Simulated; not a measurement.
## V_H in MgH2 (Pbcn): charge-transition levels and formation energies

Charge states of V_H in MgH2 (Pbcn), set against the band edges. Model: a cell of 96 host atoms with 1 H taken out.

Main program and level: unnamed code; place-levels on r2SCAN runs: charge-transition levels and formation energies with image-charge correction and potential alignment at the atomic sites.

## (1) Starting point

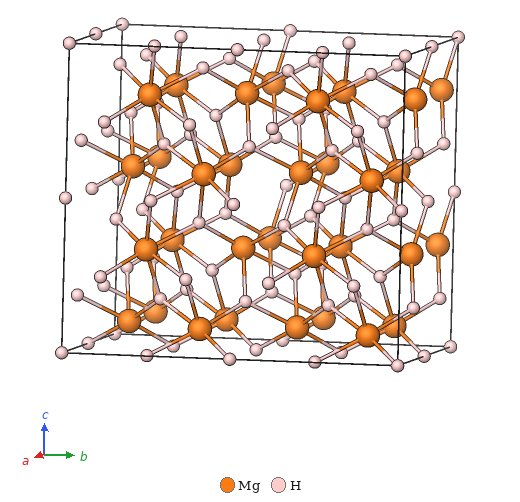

The cell as given, slightly off an axis (magnesium orange, hydrogen pink). Bonds to atoms that aren't drawn are left out. Some periodic images of atoms are drawn too.

The cell holds 95 atoms: 32 Mg and 63 H. Its edges and angles: a = 8.956 Å, b = 10.803 Å, c = 9.804 Å, α = 90.0°, β = 90.0°, γ = 90.0°. It derives from MgH2 (space group Pbcn). Nearest the centre at fractional (0.636, 0.445, 0.540): Mg62 at 1.91 Å, Mg49 at 1.94 Å, Mg86 at 1.99 Å, H80 at 2.49 Å, H65 at 2.63 Å, H93 at 2.71 Å, H69 at 2.71 Å, H83 at 2.72 Å.

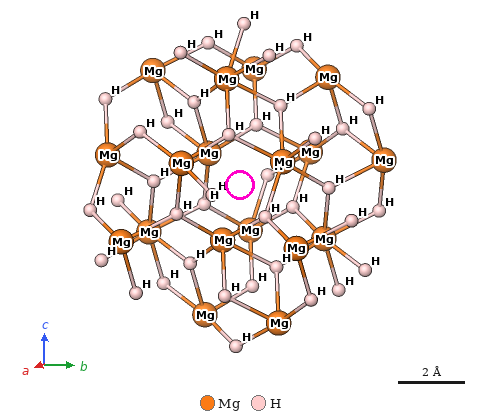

The atoms within 5 Å of the centre. A ring marks the centre wherever it is empty.

Screening for the image-charge correction: ε∞ = (4.21, 4.31, 4.31), ε0 = (11.71, 11.32, 11.39), computed on the host (DFPT, PBEsol).

The cell's shortest repeat is 9.0 Å.

## (2) The runs of each charge state

A transition level is the Fermi level at which two charge states cost the same, so each charge needs its own total energy, at its own relaxed structure.

Each atom starts 0.03 Å or so off its site in a random direction. Forces are taken at the zone centre alone. The cell holds 1 electron more than the neutral one, with a uniform background that keeps it neutral on the whole.

One of the inputs; charge, spin and start change from state to state.

File qm1.relax/input.yaml:

```yaml
crystal:
  lattice:
    - [4.47819636, 0.0, 0.0]
    - [0.0, 5.4013991, 0.0]
    - [0.0, 0.0, 4.90197395]
  atoms:
    - { symbol: Mg, position: [0.5, 0.83404754, 0.75] }
    - { symbol: Mg, position: [0.0, 0.66595246, 0.25] }
    - { symbol: Mg, position: [0.5, 0.16595246, 0.25] }
    - { symbol: Mg, position: [0.0, 0.33404754, 0.75] }
    - { symbol: H, position: [0.72799435, 0.89007645, 0.41977798] }
    - { symbol: H, position: [0.22799435, 0.60992355, 0.58022202] }
    - { symbol: H, position: [0.77200565, 0.60992355, 0.91977798] }
    - { symbol: H, position: [0.27200565, 0.89007645, 0.08022202] }
    - { symbol: H, position: [0.72799435, 0.10992355, 0.91977798] }
    - { symbol: H, position: [0.22799435, 0.39007645, 0.08022202] }
    - { symbol: H, position: [0.77200565, 0.39007645, 0.41977798] }
    - { symbol: H, position: [0.27200565, 0.10992355, 0.58022202] }
  supercell: [2, 2, 2]
  defects: [{ vacancy: 67 }]
total_charge: -1
basis:
  ecutwfc: 500
  xc_grid: 2
hamiltonian:
  xc: r2scan
kpoints:
  mp_grid: { grid: [1, 1, 1] }
scf:
  occupations: { method: fixed }
  max_iter: 100
output:
  forces: true
  charged_corrections:
    epsilon: [4.21, 4.31, 4.31]
    static_epsilon: [11.71, 11.32, 11.39]
relax:
  f_tol: 0.02
  max_steps: 80
  random_displacement: { amplitude: 0.03, seed: 8775 }
checkpoint:
  write: "../qm1.relax.run"
  compress: false
  write_wavefunctions: true
  write_every: 100000
```

Launch:

```console
$ dft run input.yaml --threads 4 --pin off --max-ram 6594MiB --backend cpu --events-out ev --progress --plain --runs-dir out
```

Defect states can disperse in a cell of this size, so the energy is taken again at a 2×2×2 shifted mesh, on the relaxed structure.

The run of this state that the levels use, under r2SCAN:

File qm1.point/input.yaml:

```yaml
crystal:
  checkpoint: "../qm1.relax.run"
  host: checkpoint
total_charge: -1
basis:
  ecutwfc: 500
  xc_grid: 2
hamiltonian:
  xc: r2scan
kpoints:
  mp_grid: { grid: [2, 2, 2], shift: [0.5, 0.5, 0.5] }
scf:
  occupations: { method: fermi_dirac, width: 0.01 }
  max_iter: 100
output:
  forces: true
  eigenvalues: true
  charged_corrections:
    epsilon: [4.21, 4.31, 4.31]
    static_epsilon: [11.71, 11.32, 11.39]
    defect_position: [0.636154, 0.445534, 0.540094]
  eigenstates: { localisation: true }
  populations: true
  band_densities: [{ bands: [v1, v1] }, { bands: [c1, c1] }]
  write_density: true
  write_potential: true
  volumetric_format: npy
  elf: true
checkpoint:
  read: "../qm1.relax.run"
  write: "../qm1.point.run"
  compress: false
  write_wavefunctions: false
  write_every: 100000
```

Relaxations under r2SCAN at the zone centre alone; times on 4 threads of Arm Neoverse V1, shared host:

```csv
charge,moment (μB),occupations,outcome,steps,largest displacement against the far atoms (Å),time
−1,0,fixed,converged,5,0.29,65 s
0,1,fixed,converged,4,0.03,2.3 min
+1,0,fixed,converged,4,0.34,58 s
```

Single points under r2SCAN at a 2×2×2 shifted mesh; times on 4 threads of Arm Neoverse V1, shared host:

```csv
charge,moment (μB),occupations,outcome,time
−1,0,fermi-dirac,converged,2.3 min
0,1,fermi-dirac,converged,6.4 min
+1,0,fermi-dirac,converged,2.2 min
```

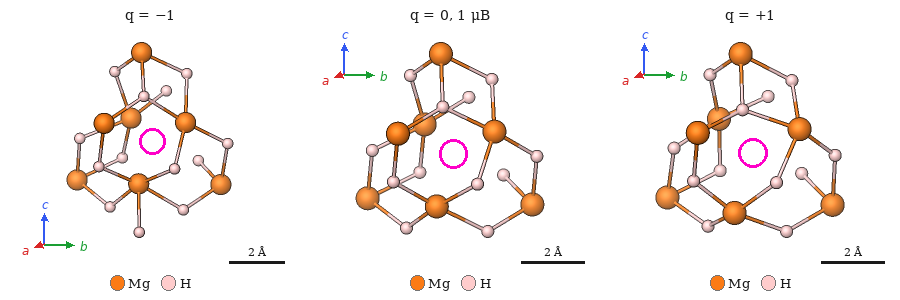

The structures near the centre after relaxation with r2SCAN, by charge. A ring marks the centre wherever it is empty.

Distances (Å) from the ideal centre to the nearest atoms after relaxation with r2SCAN:

```csv
charge,moment (μB),1.,2.,3.,4.,5.,6.
−1,0,Mg 1.63,Mg 1.79,Mg 1.86,H 2.53,H 2.74,H 2.74
0,1,Mg 1.89,Mg 1.94,Mg 2.02,H 2.46,H 2.62,H 2.69
+1,0,Mg 2.24,Mg 2.24,Mg 2.25,H 2.38,H 2.43,H 2.63
```

## (3) place-levels, r2SCAN

A charged cell interacts with its images and the background, and its potential has another zero than the host's. place-levels removes the first by a point-charge model, screened by the static dielectric constant since the ions have relaxed around the charge, and the second by comparing potentials at atoms far from the defect.

The host is a run of the defect-free crystal in the same cutoffs, grids and k-points, so that basis and sampling errors cancel in part in the differences. The host is run in a cell of 12 atoms on a matching mesh. Its band edges are searched through the zone by a band path, so the gap is smaller than, or equal to, that on the mesh. Chemical potentials are energies per atom of H (H2 molecule), run with the same functional and cutoff.

File levels.point.yaml:

```yaml
host:
  run: host.point.run
states: [qm1.point.run, q0_M1.point.run, qp1.point.run]
geometry_from:
  qm1.point.run: qm1.relax.run
  q0_M1.point.run: q0_M1.relax.run
  qp1.point.run: qp1.relax.run
  host.point.run: host.relax.run
chemical_potentials:
  H:
    energy: -15.945667
    dataset: "<sha256 of the dataset>"
```

Launch:

```console
$ dft place-levels levels.point.yaml -- --threads 4 --pin off --max-ram 6594MiB
```

Numbers of over 12 decimals in the logs are rounded to 6 here.

Log:

```text
[... repeated set-up lines and file paths are left out, and long positions are rounded to six places ...]
(+1/0) 2.680 eV above the valence edge, 1.609 eV under the conduction edge
(0/-1) 3.405 eV above the valence edge, 0.884 eV under the conduction edge
formation energy of charge +1: -1.230 eV with the Fermi level at the valence edge
formation energy of charge 0: +1.449 eV with the Fermi level at the valence edge
formation energy of charge -1: +4.854 eV with the Fermi level at the valence edge
  edges by r2scan, gap 4.288 eV; the host is sampled to repeats of 26.56 Å
  the defect's cells are sampled to repeats of 26.56 Å, like sampling
  charge +1: -62678.0181 eV with its correction of +0.167 eV, at epsilon [11.71, 11.32, 11.39], aligned at sites: -0.0124 eV, mean over 62 atomic sites at or beyond 4.48 Å from the host's site at [0.6360, 0.4450, 0.5401] by the defect at [0.6362, 0.4455, [...]
  charge 0: +0.000 eV for its dipole among its images, +0.000 omitted
  charge -1: -62668.0813 eV with its correction of +0.188 eV, at epsilon [11.71, 11.32, 11.39], aligned at sites: -0.0092 eV, mean over 62 atomic sites at or beyond 4.48 Å from the host's site at [0.6360, 0.4450, 0.5401] by the defect at [0.6362, 0.4455, [...]
  of states[2] (qp1.point.run): how wide its charge is, is not read beside other atoms or cores, and a band state would take no correction. [...]
  of states[1] (q0_M1.point.run): its displacements don't fall off away from the defect: farther atoms stand 0.013 Å off the host's places. [...]
  of states[0] (qm1.point.run): how wide its charge is, is not read beside other atoms or cores, and a band state would take no correction. [...]
```

Elapsed: 0.26 s, on 4 threads of Arm Neoverse V1, shared host.

Levels between the charges placed, in eV above the valence top:

```csv
,gap (eV),(+1/0),(0/−1)
r2SCAN,4.29,2.68,3.40
```

Corrections by state:

```csv
charge,moment (μB),image terms and alignment (eV),band filling (eV),ε used,"over the lowest of its charge, as the program ranks them, band filling apart (eV)"
+1,0.0,0.167,-,"principal values (11.32, 11.39, 11.71)",0.000
0,1.0,0.000,-,-,0.000
−1,0.0,0.188,-,"principal values (11.32, 11.39, 11.71)",0.000
```

From the program's caveats on the states, each cut to its opening words:

- charge +1, −1: how wide its charge is, is not read beside other atoms or cores, and a band state would take no correction
- charge 0 (1 μB): its displacements don't fall off away from the defect: farther atoms stand 0.013 Å off the host's places
- charge 0 (1 μB): flagged: stability check not made
- charge −1: its displacements don't fall off away from the defect: farther atoms stand 0.022 Å off the host's places

The host's formation energy from the elements is -0.262 eV per atom; it sets how far the chemical potentials can move.

Limit set by the element alone; other compounds of these elements are not counted. Chemical potentials from the elements' reference states: H 0.00 eV, Mg -0.79 eV. Formation energies (H-rich), with the Fermi level at the valence top and at the conduction bottom (gap 4.29 eV):

```csv
charge,at valence top (eV),at conduction bottom (eV),correction included (eV)
+1,-1.23,3.06,0.17
0,1.45,1.45,0.00
−1,4.85,0.57,0.19
```

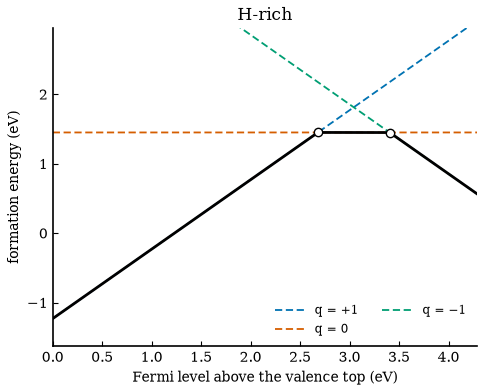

Formation energy against Fermi level; the thick line follows the lowest charge state and circles mark the transition levels.

Limit set by the element alone; other compounds of these elements are not counted. Chemical potentials from the elements' reference states: Mg 0.00 eV, H -0.39 eV. Formation energy by charge state (Mg-rich; gap 4.29 eV):

```csv
charge,at valence top (eV),at conduction bottom (eV),correction included (eV)
+1,-1.62,2.66,0.17
0,1.06,1.06,0.00
−1,4.46,0.17,0.19
```

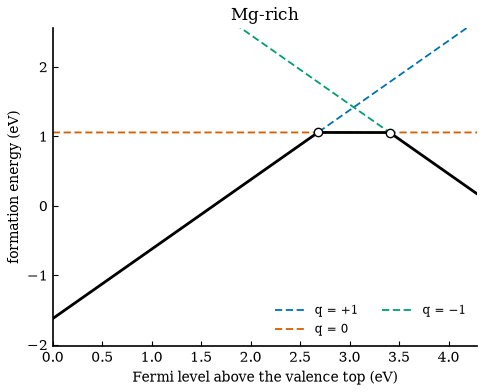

Formation energy against Fermi level; the thick line follows the lowest charge state and circles mark the transition levels.

Charge transition levels, in eV, zero at the valence-band top of the host:

```csv
,conduction bottom,valence top
V_H,4.29,0.00
```

```csv
,level,energy (eV)
V_H,(+1/0),2.68
V_H,(0/−1),3.40
```

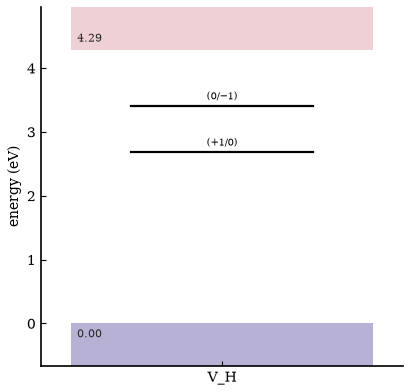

Charge transition levels. Shaded: valence and conduction bands.

## (4) Effect of the sampling

The relaxations' own energies give the levels at their sampling, for comparison.

File levels.relax_mesh.yaml:

```yaml
host:
  run: host.relax.run
states: [qm1.relax.run, q0_M1.relax.run, qp1.relax.run]
chemical_potentials:
  H:
    energy: -15.945667
    dataset: "<sha256 of the dataset>"
```

Launch:

```console
$ dft place-levels levels.relax_mesh.yaml -- --threads 4 --pin off --max-ram 6594MiB
```

Log:

```text
(+1/0) 2.743 eV above the valence edge, 1.537 eV under the conduction edge
(0/-1) 3.468 eV above the valence edge, 0.812 eV under the conduction edge
formation energy of charge +1: -1.293 eV with the Fermi level at the valence edge
formation energy of charge 0: +1.450 eV with the Fermi level at the valence edge
formation energy of charge -1: +4.918 eV with the Fermi level at the valence edge
  edges by r2scan, gap 4.280 eV; the host is sampled to repeats of 8.96 Å
[... the lines on each state left out ...]
```

It took 0.14 s on 4 threads.

Levels between neighbouring charges, in eV above the valence top:

```csv
,gap (eV),(+1/0),(0/−1)
the zone centre alone,4.28,2.74,3.47
a 2×2×2 shifted mesh,4.29,2.68,3.40
```

Going from the zone centre alone to a 2×2×2 shifted mesh moves the levels that carry no band-filling term by up to 0.06 eV and formation energies against the elements by up to 0.06 eV.

## (5) What came out

```json
{
 "gap of the host": "4.29 eV (r2SCAN)",
 "level (plus 1/0)": "2.68 eV above the valence top",
 "level (0/minus 1)": "3.40 eV above the valence top",
 "lowest of the charges placed, just above the valence top (0.02 eV)": "+1",
 "lowest of the charges placed, just below the conduction bottom (0.02 eV)": "−1",
 "lowest formation energy at mid-gap of the charges run, H-rich": "0.91 eV",
 "lowest formation energy at mid-gap of the charges run, Mg-rich": "0.52 eV"
}
```

**Reading.** Of the charges placed (−1, 0 and +1), the lowest changes at 2.68 eV (+1/0) and 3.40 eV (0/−1) above the valence top, in a gap of 4.29 eV. Charges above +1 and below −1 were not placed, so these runs say nothing of levels that involve them. States placed: +1 at 0 μB; 0 at 1 μB; −1 at 0 μB. Other spin states or structures, where not listed, weren't placed. Going from the zone centre alone to a 2×2×2 shifted mesh moves the levels that carry no band-filling term by up to 0.06 eV and formation energies against the elements by up to 0.06 eV. Keep in mind: the images are only 9.0 Å apart; r2SCAN makes the gap too small and tends to spread out bound carriers.

[Logs are printed without paths, hosts, clocks, repeated set-up lines and the standing remarks that a program may print on its own settings, such as how far it seeks lower states.]

[Hosts, paths, dates, database ids (printed as entryN), source tags and the programs' standing remarks are cut or masked in the printed files.]

[Where a table of states has a column of steps, it counts the stored structures, which are thinned; the runs took as many ionic steps or more.]

[A defect's name tells the site on which it was built; relaxed atoms can leave that site.]

[For some hosts the program warned that the k-mesh of the response run may be too coarse for force constants and the static dielectric constant; such warnings are not shown here.]
